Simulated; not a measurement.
Fermi surface of a single layer of Bi$_{2}$Pd (space group of the slab cell P4/mmm) from first principles.

Input file:

```yaml
crystal:
  lattice:
    - [3.362, 0.0, 0.0]
    - [0.0, 3.362, 0.0]
    - [0.0, 0.0, 16.557342]
  atoms:
    - { symbol: Bi, position: [0.0, 0.0, 0.39257509] }
    - { symbol: Bi, position: [0.0, 0.0, 0.60742491] }
    - { symbol: Pd, position: [0.5, 0.5, 0.5] }
basis:
  ecutwfc: 420
kpoints:
  mp_grid: { grid: [20, 20, 1] }
hamiltonian:
  xc: pbe
  pseudopotentials: { kind: paw }
scf:
  occupations: { method: gaussian, width: 0.05 }
output:
  forces: true
  eigenvalues: true
  eigenstates:
    nscf_kmesh: { grid: [60, 60, 1] }
    top_band: c6
    de_dk: true
    localisation: true
checkpoint:
  write: ck
  compress: false
  write_wavefunctions: false
  write_every: 100000
```

Run with:

```sh
dft run input.yaml --threads 1 --pin off --max-ram 3072MiB --backend cpu --events-out ev --progress --plain --runs-dir out
```

Theory: DFT PBE, scalar-relativistic, plane waves, PAW; levels and slopes on a dense k mesh at the converged density. No spin polarisation. The levels come from a k mesh of 60×60×1 points. Cell and positions as given, without relaxation.

Two bands cross the Fermi level. The density of states at the Fermi level is 1.2 states/eV per primitive cell.

Band 24: one hole pocket centred at Γ (11 % of the zone); weight Bi (69 %) and Pd (31 %).
Band 25: one electron closed contour centred at M (6.8 % of the zone) and four electron closed contours on the M–Γ line (each 1.0 % of the zone); mean Fermi speed 4.2 × 10⁵ m/s.
Weights are shares of the states' density in the atoms' Voronoi cells.

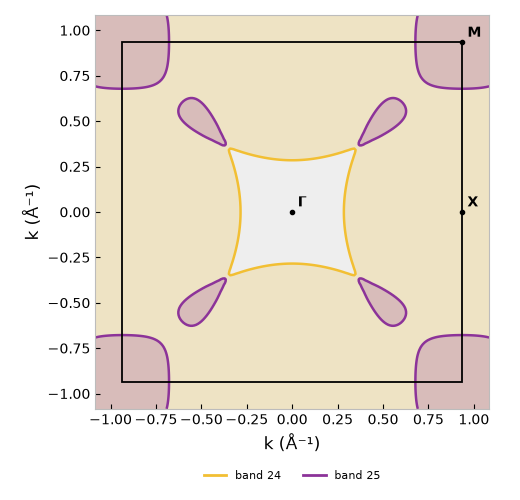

Contours mark where each band crosses the level; filled states are shaded.

Spin-orbit coupling is left out; with Bi and Pd it can split, shift or remove sheets. Necks and pockets thinner than about two mesh steps aren't resolved, so separate pockets may in truth be joined.

The run (self-consistency and the dense mesh) took 3.2 min on 1 thread of Arm Neoverse V1, with other jobs on the host, peak memory 1.4 GiB.
